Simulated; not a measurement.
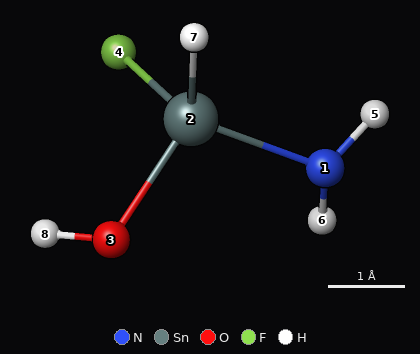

**Figure 1.** The input geometry (ball-and-stick view, seen at a tilt; atoms are numbered from 1 in the order of the input). Sticks mark near contacts.

Molecular dynamics of SnNH$_{4}$OF (part 1 of 2)

The run: molecular dynamics of SnNH$_{4}$OF. Method and program: RKS revPBE/def2-SVP.

The geometry comes from this level: PBE0-D4/def2-TZVP. Figures and captions count atoms from 1; the log counts them from 0 in places.

**The input**
```yaml
crystal:
  periodic: [false, false, false]
  atoms:
    - {symbol: N, position_ang: [-0.667236, 1.410874, 0.046466]}
    - {symbol: Sn, position_ang: [0.303887, -0.292733, 0.396712]}
    - {symbol: O, position_ang: [1.329978, -0.630605, -1.220954]}
    - {symbol: F, position_ang: [-0.878381, -1.817201, 0.462193]}
    - {symbol: H, position_ang: [-1.316262, 1.697403, 0.766445]}
    - {symbol: H, position_ang: [-1.137182, 1.435158, -0.848771]}
    - {symbol: H, position_ang: [1.187829, -0.311908, 1.841854]}
    - {symbol: H, position_ang: [1.269368, -1.548188, -1.499845]}
basis:
  gaussian: {orbitals: def2-SVP}
hamiltonian: {xc: {name: revPBE}}
md: {timestep: 0.5 fs, n_steps: 20, ensemble: nve, temperature: 300, initial_velocities: maxwell_boltzmann, seed: 52}
```

Command:
```bash
dft run in.yaml --threads 2 --pin off --events-out ev --progress --plain --max-ram 4352MiB
```

**Output**
```
Functional definition: revPBE
  name "revPBE"
  cite "Zhang & Yang, Phys. Rev. Lett. 80, 890 (1998) doi:10.1103/PhysRevLett.80.890"
  cite "Perdew, Burke & Ernzerhof, Phys. Rev. Lett. 77, 3865 (1996) doi:10.1103/PhysRevLett.77.3865"
  parameter kappa = 1.245
  parameter beta = 0.06672455060314922
  exchange = pbe_x(kappa = kappa, mu = beta*pi^2/3)
  correlation = pbe_c(beta = beta)
986 factors; their error is unknown
mean field evaluation 1: about -12130.7106 eV, gradient 8.8e1 eV
mean field evaluation 2: about -12045.6239 eV, gradient 2.0e2 eV
mean field evaluation 4: about -12144.2362 eV, gradient 2.7e1 eV
mean field evaluation 8: about -12145.4561 eV, gradient 2.0e-1 eV
mean field evaluation 16: about -12145.4244 eV, gradient 2.2e-4 eV
mean field -12145.42437788 eV, -446.3361134229 hartree, gradient 3.9e-5 eV, S^2 0.000000; 0 other end points of the search recorded, 0 dependent functions left out
the calculation of the forces begins
reference -12145.42442860 eV, -446.3361152866 hartree; 25, 25 occupied and 63, 63 virtual orbitals, 986 factors
md step     0: t =     0.00 fs  T =   300.0 K  F+E_penalty+E_count = -12145.42437788 eV  E_kin = 0.232668 eV  conserved = -12145.19170989 eV  (27 SCF iters)
these checks for a lower state are left out or cut short: starts, cluster_reference, orbital_swaps, neighbouring_geometries, increment
986 factors; their error is unknown
mean field -12145.42434833 eV, -446.3361123369 hartree, gradient 1.8e-5 eV, S^2 0.000000; 0 other end points of the search recorded, 0 dependent functions left out
[... from here on the field's lines of each further geometry are left out, up to the last ...]
md step     1: t =     0.50 fs  T =   300.1 K  F+E_penalty+E_count = -12145.42434833 eV  E_kin = 0.232770 eV  conserved = -12145.19157873 eV  (29 SCF iters)
md step     2: t =     1.00 fs  T =   305.9 K  F+E_penalty+E_count = -12145.42882021 eV  E_kin = 0.237217 eV  conserved = -12145.19160332 eV  (28 SCF iters)
md step     3: t =     1.50 fs  T =   316.7 K  F+E_penalty+E_count = -12145.43741442 eV  E_kin = 0.245636 eV  conserved = -12145.19177812 eV  (29 SCF iters)
md step     4: t =     2.00 fs  T =   329.4 K  F+E_penalty+E_count = -12145.44747661 eV  E_kin = 0.255461 eV  conserved = -12145.19201573 eV  (28 SCF iters)
md step     5: t =     2.50 fs  T =   339.4 K  F+E_penalty+E_count = -12145.45539596 eV  E_kin = 0.263196 eV  conserved = -12145.19220041 eV  (30 SCF iters)
md step     6: t =     3.00 fs  T =   343.1 K  F+E_penalty+E_count = -12145.45835992 eV  E_kin = 0.266106 eV  conserved = -12145.19225382 eV  (29 SCF iters)
md step     7: t =     3.50 fs  T =   339.6 K  F+E_penalty+E_count = -12145.45557257 eV  E_kin = 0.263407 eV  conserved = -12145.19216543 eV  (30 SCF iters)
md step     8: t =     4.00 fs  T =   330.7 K  F+E_penalty+E_count = -12145.44844067 eV  E_kin = 0.256457 eV  conserved = -12145.19198385 eV  (30 SCF iters)
md step     9: t =     4.50 fs  T =   319.8 K  F+E_penalty+E_count = -12145.43983963 eV  E_kin = 0.248055 eV  conserved = -12145.19178464 eV  (30 SCF iters)
md step    10: t =     5.00 fs  T =   311.1 K  F+E_penalty+E_count = -12145.43293356 eV  E_kin = 0.241295 eV  conserved = -12145.19163895 eV  (30 SCF iters)
md step    11: t =     5.50 fs  T =   307.5 K  F+E_penalty+E_count = -12145.43004401 eV  E_kin = 0.238451 eV  conserved = -12145.19159279 eV  (30 SCF iters)
md step    12: t =     6.00 fs  T =   309.8 K  F+E_penalty+E_count = -12145.43190938 eV  E_kin = 0.240252 eV  conserved = -12145.19165742 eV  (30 SCF iters)
md step    13: t =     6.50 fs  T =   316.8 K  F+E_penalty+E_count = -12145.43750098 eV  E_kin = 0.245693 eV  conserved = -12145.19180802 eV  (30 SCF iters)
md step    14: t =     7.00 fs  T =   325.5 K  F+E_penalty+E_count = -12145.44442293 eV  E_kin = 0.252434 eV  conserved = -12145.19198904 eV  (30 SCF iters)
md step    15: t =     7.50 fs  T =   332.2 K  F+E_penalty+E_count = -12145.44980022 eV  E_kin = 0.257672 eV  conserved = -12145.19212849 eV  (30 SCF iters)
md step    16: t =     8.00 fs  T =   334.3 K  F+E_penalty+E_count = -12145.45141350 eV  E_kin = 0.259250 eV  conserved = -12145.19216354 eV  (30 SCF iters)
md step    17: t =     8.50 fs  T =   330.9 K  F+E_penalty+E_count = -12145.44867622 eV  E_kin = 0.256606 eV  conserved = -12145.19207026 eV  (30 SCF iters)
md step    18: t =     9.00 fs  T =   323.8 K  F+E_penalty+E_count = -12145.44298461 eV  E_kin = 0.251099 eV  conserved = -12145.19188547 eV  (28 SCF iters)
md step    19: t =     9.50 fs  T =   316.5 K  F+E_penalty+E_count = -12145.43713345 eV  E_kin = 0.245435 eV  conserved = -12145.19169807 eV  (30 SCF iters)
the calculation of the forces begins
reference -12145.43400060 eV, -446.3364670513 hartree; 25, 25 occupied and 63, 63 virtual orbitals, 986 factors
986 factors; their error is unknown
mean field evaluation 192: about -12145.4339 eV, gradient 2.3e-2 eV
mean field -12145.43395009 eV, -446.3364651949 hartree, gradient 1.6e-5 eV, S^2 0.000000; 1 other end points of the search recorded, 0 dependent functions left out
the calculation of the forces begins
reference -12145.43400060 eV, -446.3364670513 hartree; 25, 25 occupied and 63, 63 virtual orbitals, 986 factors
md step    20: t =    10.00 fs  T =   312.5 K  F+E_penalty+E_count = -12145.43395009 eV  E_kin = 0.242344 eV  conserved = -12145.19160604 eV  (28 SCF iters)
```

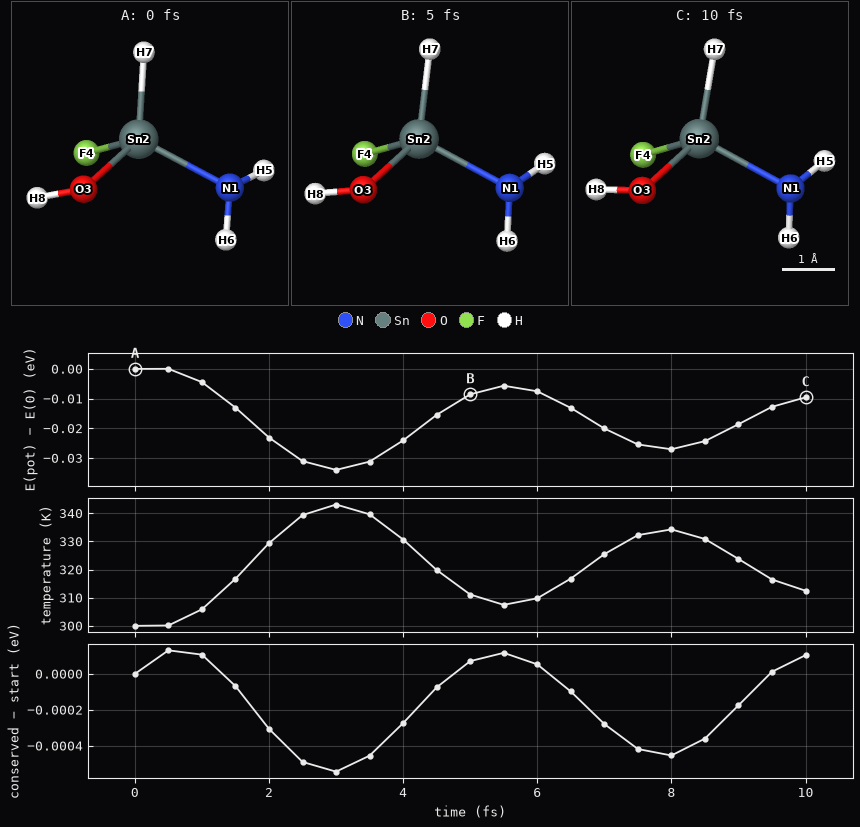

**Figure 2.** Frames of the molecular dynamics (ball-and-stick, seen at a tilt) above the curves, on which the letters mark them. The trajectory kept here has 21 frames over 10 fs. The temperature starts at 300 K, ranges from 300 to 343 K and averages 320 K over the second half. The potential energy ends 0.010 eV below its first value. The conserved quantity stays within 0.00067 eV. After an unweighted best fit of the last frame on the first, the root-mean-square displacement is 0.15 Å.

```
Total energy: -12145.43400060 eV, -446.3364670513 hartree
Atom 0 at    -0.667229     1.428294     0.028007 Å, force     0.513721     0.422232    -0.033963 eV/Å
Atom 1 at     0.312249    -0.279820     0.403258 Å, force    -0.632546    -0.934029     0.940958 eV/Å
Atom 2 at     1.316678    -0.657043    -1.246433 Å, force     0.490038     0.543738    -0.389543 eV/Å
Atom 3 at    -0.914693    -1.892368     0.427856 Å, force     0.512757     0.590428     0.073181 eV/Å
Atom 4 at    -1.114816     1.742649     0.877880 Å, force    -0.473562     0.407896     0.541167 eV/Å
Atom 5 at    -1.358271     1.374958    -0.708588 Å, force    -0.467913    -0.062996    -0.508883 eV/Å
Atom 6 at     1.095123    -0.157726     1.969322 Å, force    -0.035438    -0.112020    -0.353426 eV/Å
Atom 7 at     1.292290    -1.613829    -1.341719 Å, force     0.092944    -0.855249    -0.269491 eV/Å
Dipole moment:    -0.023719     0.197993     0.255034 e Å
```

**Trajectory as extended XYZ (Å, eV, eV/Å), 21 frames, from step=0 to step=20**
```
8
Properties=species:S:1:pos:R:3:forces:R:3 step=0 time_fs=0.0 energy=-12145.42438 temperature=300.0
N    -0.6672    1.4109    0.0465    0.3167   0.6751  -0.0278
Sn    0.3039   -0.2927    0.3967    0.2361   0.2315   0.8158
O     1.3300   -0.6306   -1.2210    0.8098   0.5680  -0.9267
F    -0.8784   -1.8172    0.4622   -0.7661  -0.9860   0.0671
H    -1.3163    1.6974    0.7664   -0.4437   0.2028   0.4830
H    -1.1372    1.4352   -0.8488   -0.3183   0.0054  -0.5973
H     1.1878   -0.3119    1.8419    0.2327   0.0410   0.3622
H     1.2694   -1.5482   -1.4998   -0.0672  -0.7378  -0.1762
8
Properties=species:S:1:pos:R:3:forces:R:3 step=1 time_fs=0.5 energy=-12145.42435 temperature=300.1
N    -0.6667    1.4103    0.0455    0.3996   0.6584   0.0142
Sn    0.3043   -0.2920    0.3968    0.1942   0.1494   0.8861
O     1.3282   -0.6317   -1.2207    0.8245   0.6805  -0.9032
F    -0.8799   -1.8205    0.4604   -0.6955  -0.9014   0.0649
H    -1.3031    1.6977    0.7744   -0.4878   0.2385   0.5228
H    -1.1470    1.4322   -0.8418   -0.3756   0.0075  -0.6736
H     1.1829   -0.3040    1.8502    0.2046   0.0356   0.3080
H     1.2701   -1.5496   -1.4906   -0.0639  -0.8685  -0.2191
8
Properties=species:S:1:pos:R:3:forces:R:3 step=2 time_fs=1.0 energy=-12145.42882 temperature=305.9
N    -0.6661    1.4098    0.0446    0.3863   0.6736   0.0410
Sn    0.3047   -0.2913    0.3969    0.1566   0.0643   0.9634
O     1.3265   -0.6326   -1.2206    0.8317   0.6763  -0.9148
F    -0.8814   -1.8239    0.4586   -0.6240  -0.8158   0.0631
H    -1.2910    1.6985    0.7837   -0.4751   0.2460   0.4919
H    -1.1577    1.4293   -0.8365   -0.3921   0.0069  -0.6634
H     1.1784   -0.2960    1.8593    0.1708   0.0299   0.2433
H     1.2707   -1.5530   -1.4819   -0.0542  -0.8813  -0.2245
8
Properties=species:S:1:pos:R:3:forces:R:3 step=3 time_fs=1.5 energy=-12145.43741 temperature=316.7
N    -0.6654    1.4094    0.0437    0.2790   0.7191   0.0522
Sn    0.3052   -0.2906    0.3970    0.1222  -0.0231   1.0451
O     1.3250   -0.6335   -1.2206    0.8321   0.5523  -0.9588
F    -0.8831   -1.8274    0.4568   -0.5519  -0.7297   0.0618
H    -1.2801    1.6999    0.7941   -0.4117   0.2261   0.3919
H    -1.1694    1.4265   -0.8328   -0.3640   0.0042  -0.5682
H     1.1743   -0.2879    1.8690    0.1332   0.0239   0.1709
H     1.2711   -1.5586   -1.4738   -0.0387  -0.7729  -0.1949
8
Properties=species:S:1:pos:R:3:forces:R:3 step=4 time_fs=2.0 energy=-12145.44748 temperature=329.4
N    -0.6647    1.4092    0.0428    0.0945   0.7885   0.0500
Sn    0.3056   -0.2899    0.3972    0.0896  -0.1118   1.1282
O     1.3236   -0.6343   -1.2208    0.8271   0.3276  -1.0259
F    -0.8848   -1.8310    0.4551   -0.4796  -0.6435   0.0608
H    -1.2702    1.7018    0.8054   -0.3109   0.1836   0.2350
H    -1.1819    1.4236   -0.8304   -0.2945   0.0003  -0.4026
H     1.1706   -0.2798    1.8792    0.0934   0.0175   0.0936
H     1.2715   -1.5660   -1.4661   -0.0196  -0.5622  -0.1392
8
Properties=species:S:1:pos:R:3:forces:R:3 step=5 time_fs=2.5 energy=-12145.45540 temperature=339.4
N    -0.6640    1.4091    0.0418   -0.1403   0.8721   0.0383
Sn    0.3060   -0.2892    0.3973    0.0578  -0.2005   1.2094
O     1.3223   -0.6350   -1.2211    0.8186   0.0372  -1.1030
F    -0.8866   -1.8346    0.4533   -0.4075  -0.5575   0.0603
H    -1.2611    1.7042    0.8174   -0.1900   0.1264   0.0411
H    -1.1952    1.4207   -0.8289   -0.1929  -0.0039  -0.1904
H     1.1670   -0.2717    1.8895    0.0533   0.0105   0.0142
H     1.2718   -1.5748   -1.4588    0.0011  -0.2842  -0.0697
8
Properties=species:S:1:pos:R:3:forces:R:3 step=6 time_fs=3.0 energy=-12145.45836 temperature=343.1
N    -0.6633    1.4091    0.0409   -0.3948   0.9590   0.0216
Sn    0.3065   -0.2885    0.3975    0.0260  -0.2877   1.2854
O     1.3212   -0.6358   -1.2216    0.8078  -0.2773  -1.1766
F    -0.8884   -1.8384    0.4516   -0.3359  -0.4719   0.0600
H    -1.2524    1.7069    0.8294   -0.0664   0.0630  -0.1668
H    -1.2089    1.4178   -0.8280   -0.0722  -0.0075   0.0408
H     1.1637   -0.2635    1.8998    0.0143   0.0030  -0.0650
H     1.2721   -1.5842   -1.4516    0.0213   0.0193   0.0006
```

Run time: the run behind this (8 atoms in its input) needed 25 s (wall time) on 2 threads of Arm Neoverse V2. The host was shared with other jobs. The program was a development build.
